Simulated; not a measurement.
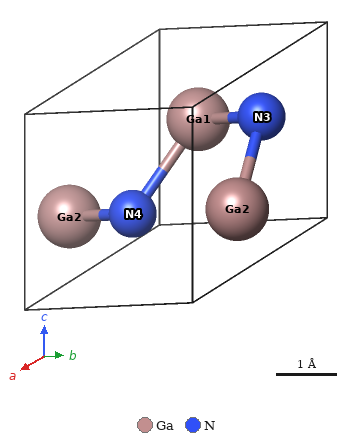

*The structure as given in the input (ball-and-stick view of the cell of the calculation, seen at an oblique angle; atoms are numbered from 1 in the order of the input).*

## Run report: GaN, geometry relaxation (part 1 of 2)

The run: geometry relaxation of GaN (4 atoms in the cell). Method and program: DFT PBE, scalar-relativistic, plane waves, PAW, no spin polarisation.

The structure derives from a Materials Project entry. It belongs to a series of runs on one base structure; here: film's bulk on the substrate's plane, third vector and atoms relaxed. Figures and captions count atoms from 1; the log counts them from 0 in places.

## The program's output
```
Engine: dft, x86_64-unknown-linux-gnu
Pseudopotentials: kind: paw
Pseudopotential: Ga, paw, valence charge 13, recommended cutoff 420 eV (normal), Ga.paw
Pseudopotential: N, paw, valence charge 5, recommended cutoff 420 eV (normal), N.paw
Functional definition: PBE
  parameter kappa = 0.804
  parameter beta = 0.06672455060314922
  exchange = pbe_x(kappa = kappa, mu = beta*pi^2/3)
  correlation = pbe_c(beta = beta)
Crystal: 4 atoms, lattice volume = 45.703 Å³
Basis set: ecut = 420 eV, 901 PW (Γ), exchange–correlation on 48×72×48 points (8 copies of the dense FFT grid, shifted against one another)
Bands: 22, of which v1, the nominal top of the filled ones, is band 18 counted from 1 (17 counted from 0)
Symmetry: 4 space group operations
Space group: Cmc21 (ITA 36), of the structure as read, at distance tolerance 3.6e-5 Å
k-points: 100 of 486 (time reversal used)
Non-local potential: Ga, projectors of the file, l = 0: 2, l = 1: 2, l = 2: 3, l = 3: 1
Non-local potential: N, projectors of the file, l = 0: 2, l = 1: 2, l = 2: 1
PAW form: soft (Blöchl's): semilocal exchange-correlation on the pseudo side does not see the compensation charge
PAW one-centre angular grid: Ga, 590 points (default); XC on 64 Gauss nodes
PAW one-centre angular grid: N, 110 points (default); XC on 64 Gauss nodes
Initial density: superposition of atomic densities (neutral atoms: chi_scale 0, normalization atom), corrected by the library's trained network
Initial wavefunctions: pseudopotential atomic-orbital guess
Functional: x = pbe(κ = 0.804, μ = 0.2195149727645171), c = pbe(β = 0.06672455060314922)
SCF iter   1: F=—  HF=-8335.615305 eV  |F-HF|=—  |Δ(HF+E_count)|=         —  Δρ=1.21e-3  dr2=2.33e-4  ethr=1.77e-3  ⟨swp⟩=5.4  Hψ=9137  notcnv=0
preconditioner: auto → Resta (q_TF=auto, 2.622 Å⁻¹)  ε∞=5.0  [insulator: Δε(μ)=1.758 eV  Ē_g=16.526 eV  σ=0.020 eV  W_gap=1.00  n_scr=22 (ndim 8)  ℏωp=33.0 eV  f_vac=0.011  D(μ)=0.00/eV (n_scr^D=0)  ε∞_Penn≈5.0]
SCF iter   2: F=—  HF=-8335.615857 eV  |F-HF|=—  |Δ(HF+E_count)|=   5.52e-4  Δρ=6.63e-4  dr2=8.23e-5  ethr=6.48e-7  ⟨swp⟩=2.1  Hψ=4971  notcnv=0
SCF iter   3: F=—  HF=-8335.615959 eV  |F-HF|=—  |Δ(HF+E_count)|=   1.02e-4  Δρ=1.88e-4  dr2=1.09e-5  ethr=2.29e-7  ⟨swp⟩=2.0  Hψ=3955  notcnv=0
SCF iter   4: F=—  HF=-8335.615960 eV  |F-HF|=—  |Δ(HF+E_count)|=   1.28e-6  Δρ=6.73e-5  dr2=1.77e-6  ethr=3.03e-8  ⟨swp⟩=2.0  Hψ=3980  notcnv=0
SCF iter   5: F=—  HF=-8335.615962 eV  |F-HF|=—  |Δ(HF+E_count)|=   1.41e-6  Δρ=2.93e-5  dr2=3.52e-7  ethr=4.91e-9  ⟨swp⟩=2.9  Hψ=4000  notcnv=0
SCF iter   6: F=-8335.615962 eV  HF=-8335.615962 eV  |F-HF|=2.69e-10  |Δ(HF+E_count)|=   3.19e-7  Δρ=1.19e-5  dr2=6.92e-8  ethr=2.78e-10  ⟨swp⟩=5.0  Hψ=9475  notcnv=0
SCF 1 converged in 6 iterations: F = -8335.615962 eV  dr2 = 6.92e-8
  greatest PAW one-centre occupation: 0.995 electrons in one spin orbital (limit 2), on the Ga atom at site 0 (counted from 0), in its partial waves of l = 2
relax step   1: F+E_penalty+E_count = -8335.61596200 eV  Δ(F+E_penalty+E_count) = +0.000e0 eV  max|allowed force component| = 6.134e-1 eV/Å  Δτ_max = 0.0000 Å  P = +6.536 GPa  Ω = 45.703 Å³  fix = [a, b, gamma]  reactions: a +9.940, b +19.688 GPa  (6 SCF iters, dr2 threshold 1.00e-7 eV, accepted)
Crystal: 4 atoms, lattice volume = 45.082 Å³
Basis set: ecut = 420 eV, 893 PW (Γ), exchange–correlation on 48×72×48 points (8 copies of the dense FFT grid, shifted against one another)
Initial density: handed on by an earlier stage of this run
Initial wavefunctions: those handed on with the density
iter 1 solved again at ethr=1.28e-5 eV; its pass at ethr=3.10e-3 eV (dr2=4.60e-3 eV) is discarded
SCF iter   1: F=—  HF=-8335.666724 eV  |F-HF|=—  |Δ(HF+E_count)|=         —  Δρ=3.60e-3  dr2=4.85e-3  ethr=1.28e-5  ⟨swp⟩=1.9  Hψ=12700  notcnv=0
preconditioner: auto → Resta (q_TF=auto, 2.628 Å⁻¹)  ε∞=5.0  [insulator: Δε(μ)=1.923 eV  Ē_g=16.641 eV  σ=0.020 eV  W_gap=1.00  n_scr=22 (ndim 8)  ℏωp=33.2 eV  f_vac=0.009  D(μ)=0.00/eV (n_scr^D=0)  ε∞_Penn≈5.0]
SCF iter   2: F=—  HF=-8335.665555 eV  |F-HF|=—  |Δ(HF+E_count)|=   1.17e-3  Δρ=1.56e-3  dr2=7.53e-4  ethr=1.28e-5  ⟨swp⟩=2.0  Hψ=3184  notcnv=0
SCF iter   3: F=—  HF=-8335.665436 eV  |F-HF|=—  |Δ(HF+E_count)|=   1.19e-4  Δρ=5.69e-4  dr2=1.20e-4  ethr=2.09e-6  ⟨swp⟩=2.1  Hψ=3324  notcnv=0
SCF iter   4: F=—  HF=-8335.665407 eV  |F-HF|=—  |Δ(HF+E_count)|=   2.90e-5  Δρ=1.15e-4  dr2=5.20e-6  ethr=3.34e-7  ⟨swp⟩=3.0  Hψ=4000  notcnv=0
SCF iter   5: F=—  HF=-8335.665407 eV  |F-HF|=—  |Δ(HF+E_count)|=   2.61e-7  Δρ=6.88e-5  dr2=1.32e-6  ethr=1.45e-8  ⟨swp⟩=2.0  Hψ=3993  notcnv=0
SCF iter   6: F=-8335.665407 eV  HF=-8335.665407 eV  |F-HF|=1.30e-7  |Δ(HF+E_count)|=   4.19e-7  Δρ=2.73e-5  dr2=2.61e-7  ethr=1.11e-9  ⟨swp⟩=5.0  Hψ=9705  notcnv=0
SCF 2 converged in 6 iterations: F = -8335.665407 eV  dr2 = 2.61e-7
  greatest PAW one-centre occupation: 0.995 electrons in one spin orbital (limit 2), on the Ga atom at site 1 (counted from 0), in its partial waves of l = 2
relax step   2: F+E_penalty+E_count = -8335.66540733 eV  Δ(F+E_penalty+E_count) = -4.945e-2 eV  max|allowed force component| = 4.276e-1 eV/Å  Δτ_max = 0.0167 Å  P = +8.677 GPa  Ω = 45.082 Å³  energy of the carried Pulay correction = +1.974e-3 eV  fix = [a, b, gamma]  reactions: a +11.111, b +19.639 GPa  (6 SCF iters, dr2 threshold 4.00e-7 eV, accepted)
Crystal: 4 atoms, lattice volume = 44.617 Å³
Basis set: ecut = 420 eV, 885 PW (Γ), exchange–correlation on 48×72×48 points (8 copies of the dense FFT grid, shifted against one another)
iter 1 solved again at ethr=1.69e-5 eV; its pass at ethr=3.10e-3 eV (dr2=6.10e-3 eV) is discarded
SCF iter   1: F=—  HF=-8335.694881 eV  |F-HF|=—  |Δ(HF+E_count)|=         —  Δρ=4.17e-3  dr2=6.25e-3  ethr=1.69e-5  ⟨swp⟩=1.1  Hψ=12424  notcnv=0
preconditioner: auto → Resta (q_TF=auto, 2.632 Å⁻¹)  ε∞=5.0  [insulator: Δε(μ)=1.984 eV  Ē_g=16.722 eV  σ=0.020 eV  W_gap=1.00  n_scr=22 (ndim 8)  ℏωp=33.4 eV  f_vac=0.009  D(μ)=0.00/eV (n_scr^D=0)  ε∞_Penn≈5.0]
SCF iter   2: F=—  HF=-8335.693341 eV  |F-HF|=—  |Δ(HF+E_count)|=   1.54e-3  Δρ=2.01e-3  dr2=1.44e-3  ethr=1.69e-5  ⟨swp⟩=2.1  Hψ=3221  notcnv=0
SCF iter   3: F=—  HF=-8335.693040 eV  |F-HF|=—  |Δ(HF+E_count)|=   3.01e-4  Δρ=5.17e-4  dr2=1.15e-4  ethr=4.01e-6  ⟨swp⟩=2.0  Hψ=4073  notcnv=0
SCF iter   4: F=—  HF=-8335.693025 eV  |F-HF|=—  |Δ(HF+E_count)|=   1.43e-5  Δρ=1.93e-4  dr2=1.17e-5  ethr=3.19e-7  ⟨swp⟩=2.0  Hψ=3914  notcnv=0
SCF iter   5: F=—  HF=-8335.693026 eV  |F-HF|=—  |Δ(HF+E_count)|=   2.85e-7  Δρ=8.85e-5  dr2=1.94e-6  ethr=3.26e-8  ⟨swp⟩=2.0  Hψ=3959  notcnv=0
SCF iter   6: F=-8335.693025 eV  HF=-8335.693025 eV  |F-HF|=2.45e-7  |Δ(HF+E_count)|=   5.16e-7  Δρ=2.05e-5  dr2=1.79e-7  ethr=1.11e-9  ⟨swp⟩=6.1  Hψ=11304  notcnv=0
SCF 3 converged in 6 iterations: F = -8335.693025 eV  dr2 = 1.79e-7
relax step   3: F+E_penalty+E_count = -8335.69302548 eV  Δ(F+E_penalty+E_count) = -2.762e-2 eV  max|allowed force component| = 5.483e-2 eV/Å  Δτ_max = 0.0238 Å  P = +10.135 GPa  Ω = 44.617 Å³  energy of the carried Pulay correction = +3.471e-3 eV  fix = [a, b, gamma]  reactions: a +11.303, b +17.515 GPa  (6 SCF iters, dr2 threshold 4.00e-7 eV, accepted)
Crystal: 4 atoms, lattice volume = 44.799 Å³
iter 1 solved again at ethr=2.48e-6 eV; its pass at ethr=3.10e-3 eV (dr2=8.91e-4 eV) is discarded
SCF iter   1: F=—  HF=-8335.694144 eV  |F-HF|=—  |Δ(HF+E_count)|=         —  Δρ=2.11e-3  dr2=9.16e-4  ethr=2.48e-6  ⟨swp⟩=2.0  Hψ=11615  notcnv=0
preconditioner: auto → Resta (q_TF=auto, 2.631 Å⁻¹)  ε∞=5.0  [insulator: Δε(μ)=1.930 eV  Ē_g=16.690 eV  σ=0.020 eV  W_gap=1.00  n_scr=22 (ndim 8)  ℏωp=33.3 eV  f_vac=0.012  D(μ)=0.00/eV (n_scr^D=0)  ε∞_Penn≈5.0]
SCF iter   2: F=—  HF=-8335.693943 eV  |F-HF|=—  |Δ(HF+E_count)|=   2.01e-4  Δρ=1.02e-3  dr2=1.84e-4  ethr=2.48e-6  ⟨swp⟩=2.0  Hψ=2677  notcnv=0
SCF iter   3: F=—  HF=-8335.693912 eV  |F-HF|=—  |Δ(HF+E_count)|=   3.06e-5  Δρ=2.36e-4  dr2=1.85e-5  ethr=5.10e-7  ⟨swp⟩=2.0  Hψ=3960  notcnv=0
SCF iter   4: F=—  HF=-8335.693912 eV  |F-HF|=—  |Δ(HF+E_count)|=   3.79e-7  Δρ=5.99e-5  dr2=1.38e-6  ethr=5.13e-8  ⟨swp⟩=2.5  Hψ=3388  notcnv=0
SCF iter   5: F=—  HF=-8335.693913 eV  |F-HF|=—  |Δ(HF+E_count)|=   3.25e-7  Δρ=3.04e-5  dr2=2.10e-7  ethr=1.11e-9  ⟨swp⟩=6.0  Hψ=11246  notcnv=0
SCF iter   6: F=-8335.693912 eV  HF=-8335.693912 eV  |F-HF|=3.05e-8  |Δ(HF+E_count)|=   2.96e-7  Δρ=7.24e-6  dr2=1.85e-8  ethr=5.84e-10  ⟨swp⟩=5.1  Hψ=9578  notcnv=0
SCF 4 converged in 6 iterations: F = -8335.693912 eV  dr2 = 1.85e-8
relax step   4: F+E_penalty+E_count = -8335.69391246 eV  Δ(F+E_penalty+E_count) = -8.870e-4 eV  max|allowed force component| = 2.354e-3 eV/Å  Δτ_max = 0.0087 Å  P = +9.219 GPa  Ω = 44.799 Å³  energy of the carried Pulay correction = +2.885e-3 eV  fix = [a, b, gamma]  reactions: a +11.078, b +16.577 GPa  (6 SCF iters, dr2 threshold 4.00e-7 eV, accepted)
Initial wavefunctions: pseudopotential atomic-orbital guess (no wavefunctions were taken with the density)
iter 1 solved again at ethr=2.20e-8 eV; its pass at ethr=3.10e-3 eV (dr2=7.93e-6 eV) is discarded
SCF iter   1: F=—  HF=-8335.691458 eV  |F-HF|=—  |Δ(HF+E_count)|=         —  Δρ=1.28e-4  dr2=1.06e-6  ethr=2.20e-8  ⟨swp⟩=3.0  Hψ=15832  notcnv=0
preconditioner: auto → Resta (q_TF=auto, 2.631 Å⁻¹)  ε∞=5.0  [insulator: Δε(μ)=1.934 eV  Ē_g=16.690 eV  σ=0.020 eV  W_gap=1.00  n_scr=22 (ndim 8)  ℏωp=33.3 eV  f_vac=0.011  D(μ)=0.00/eV (n_scr^D=0)  ε∞_Penn≈5.0]
SCF iter   2: F=—  HF=-8335.691457 eV  |F-HF|=—  |Δ(HF+E_count)|=   8.23e-7  Δρ=7.13e-5  dr2=4.54e-7  ethr=2.96e-9  ⟨swp⟩=2.1  Hψ=3955  notcnv=0
SCF iter   3: F=—  HF=-8335.691458 eV  |F-HF|=—  |Δ(HF+E_count)|=   9.58e-7  Δρ=1.82e-5  dr2=2.25e-8  ethr=1.26e-9  ⟨swp⟩=2.0  Hψ=3782  notcnv=0
SCF iter   4: F=—  HF=-8335.691458 eV  |F-HF|=—  |Δ(HF+E_count)|=   4.53e-8  Δρ=2.40e-6  dr2=2.19e-9  ethr=6.24e-11  ⟨swp⟩=2.0  Hψ=4000  notcnv=0
SCF iter   5: F=—  HF=-8335.691458 eV  |F-HF|=—  |Δ(HF+E_count)|=  8.86e-10  Δρ=1.09e-6  dr2=4.14e-10  ethr=6.09e-12  ⟨swp⟩=2.2  Hψ=3716  notcnv=0
SCF iter   6: F=-8335.691458 eV  HF=-8335.691458 eV  |F-HF|=5.28e-11  |Δ(HF+E_count)|=  7.91e-10  Δρ=3.62e-7  dr2=3.25e-11  ethr=1.00e-12  ⟨swp⟩=4.0  Hψ=8013  notcnv=0
SCF 5 converged in 6 iterations: F = -8335.691458 eV  dr2 = 3.25e-11
relax step   5: F+E_penalty+E_count = -8335.69145777 eV  Δ(F+E_penalty+E_count) = +2.455e-3 eV  max|allowed force component| = 2.100e-3 eV/Å  Δτ_max = 0.0000 Å  P = +9.149 GPa  Ω = 44.799 Å³  fix = [a, b, gamma]  reactions: a +11.043, b +16.547 GPa  stress off target by 1.42e-1 GPa on what of the cell is left free  SCF on the basis re-selected at this cell (its energy is not comparable with the rows above)  (6 SCF iters)
basis re-selected at this cell: Δ(F+E_penalty+E_count) = +2.455e-3 eV, ΔP = -0.069 GPa vs the last step (what re-selecting the basis moved, of the pressure what is left beyond the Pulay correction that the steps carried, after the strain that the cell walked since its last selection, with what the two solves' SCF thresholds leave and, on support functions, any second-order correction that the steps lacked; it is no measure of the basis error at this ecutwfc). This SCF's stress stands 1.42e-1 GPa from its target on what of the cell is left free (relax.cell.stress_tol is 1.00e-1 GPa) and its largest allowed force component is 2.10e-3 eV/Å (relax.f_tol is 1.00e-2 eV/Å): not within both, so this SCF does not close the relaxation
Crystal: 4 atoms, lattice volume = 44.782 Å³
iter 1 solved again at ethr=1.22e-8 eV; its pass at ethr=3.10e-3 eV (dr2=4.39e-6 eV) is discarded
SCF iter   1: F=—  HF=-8335.691526 eV  |F-HF|=—  |Δ(HF+E_count)|=         —  Δρ=1.33e-4  dr2=4.56e-6  ethr=1.22e-8  ⟨swp⟩=2.2  Hψ=10864  notcnv=0
preconditioner: auto → Resta (q_TF=auto, 2.631 Å⁻¹)  ε∞=5.0  [insulator: Δε(μ)=1.939 eV  Ē_g=16.693 eV  σ=0.020 eV  W_gap=1.00  n_scr=22 (ndim 8)  ℏωp=33.3 eV  f_vac=0.011  D(μ)=0.00/eV (n_scr^D=0)  ε∞_Penn≈5.0]
SCF iter   2: F=—  HF=-8335.691520 eV  |F-HF|=—  |Δ(HF+E_count)|=   5.95e-6  Δρ=5.66e-5  dr2=5.48e-7  ethr=1.22e-8  ⟨swp⟩=2.0  Hψ=2794  notcnv=0
SCF iter   3: F=—  HF=-8335.691520 eV  |F-HF|=—  |Δ(HF+E_count)|=   5.14e-8  Δρ=1.95e-5  dr2=9.35e-8  ethr=1.52e-9  ⟨swp⟩=2.0  Hψ=3844  notcnv=0
SCF iter   4: F=-8335.691520 eV  HF=-8335.691520 eV  |F-HF|=8.53e-10  |Δ(HF+E_count)|=   1.31e-8  Δρ=3.78e-6  dr2=5.90e-9  ethr=1.41e-10  ⟨swp⟩=4.0  Hψ=7938  notcnv=0
SCF 6 converged in 4 iterations: F = -8335.691520 eV  dr2 = 5.90e-9
relax step   6: F+E_penalty+E_count = -8335.69152019 eV  Δ(F+E_penalty+E_count) = -6.242e-5 eV  max|allowed force component| = 1.622e-4 eV/Å  Δτ_max = 0.0005 Å  P = +9.233 GPa  Ω = 44.782 Å³  energy of the carried Pulay correction = +5.338e-5 eV  fix = [a, b, gamma]  reactions: a +11.083, b +16.619 GPa  (4 SCF iters, dr2 threshold 5.06e-8 eV, accepted)
iter 1 solved again at ethr=2.16e-8 eV; its pass at ethr=3.10e-3 eV (dr2=7.76e-6 eV) is discarded
SCF iter   1: F=—  HF=-8335.691472 eV  |F-HF|=—  |Δ(HF+E_count)|=         —  Δρ=4.96e-6  dr2=6.43e-9  ethr=2.16e-8  ⟨swp⟩=3.0  Hψ=15839  notcnv=0
preconditioner: auto → Resta (q_TF=auto, 2.631 Å⁻¹)  ε∞=5.0  [insulator: Δε(μ)=1.938 eV  Ē_g=16.693 eV  σ=0.020 eV  W_gap=1.00  n_scr=22 (ndim 8)  ℏωp=33.3 eV  f_vac=0.011  D(μ)=0.00/eV (n_scr^D=0)  ε∞_Penn≈5.0]
SCF iter   2: F=—  HF=-8335.691464 eV  |F-HF|=—  |Δ(HF+E_count)|=   7.35e-6  Δρ=2.92e-6  dr2=2.59e-9  ethr=1.79e-11  ⟨swp⟩=2.0  Hψ=4001  notcnv=0
SCF iter   3: F=—  HF=-8335.691464 eV  |F-HF|=—  |Δ(HF+E_count)|=   1.20e-9  Δρ=1.40e-6  dr2=7.69e-10  ethr=7.19e-12  ⟨swp⟩=2.1  Hψ=4004  notcnv=0
SCF iter   4: F=-8335.691464 eV  HF=-8335.691464 eV  |F-HF|=3.64e-11  |Δ(HF+E_count)|=  6.17e-10  Δρ=3.58e-7  dr2=3.16e-11  ethr=1.00e-12  ⟨swp⟩=2.6  Hψ=8559  notcnv=0
SCF 7 converged in 4 iterations: F = -8335.691464 eV  dr2 = 3.16e-11
relax step   7: F+E_penalty+E_count = -8335.69146434 eV  Δ(F+E_penalty+E_count) = +5.585e-5 eV  max|allowed force component| = 1.575e-4 eV/Å  Δτ_max = 0.0000 Å  P = +9.232 GPa  Ω = 44.782 Å³  fix = [a, b, gamma]  reactions: a +11.082, b +16.618 GPa  stress off target by 5.53e-3 GPa on what of the cell is left free  SCF on the basis re-selected at this cell (its energy is not comparable with the rows above)  (4 SCF iters)
```

The PBE cell relaxation behind this (4 atoms in its input) took 18 s of wall time on 4 threads of Intel Xeon Platinum 8259CL (Skylake/Cascade Lake), with a peak memory of 0.52 GiB. Command: `dft run input.yaml --threads 4 --pin off --max-ram 8192MiB --backend cpu --events-out ev --progress --plain --runs-dir out`. The host was shared, and the program was a development build.
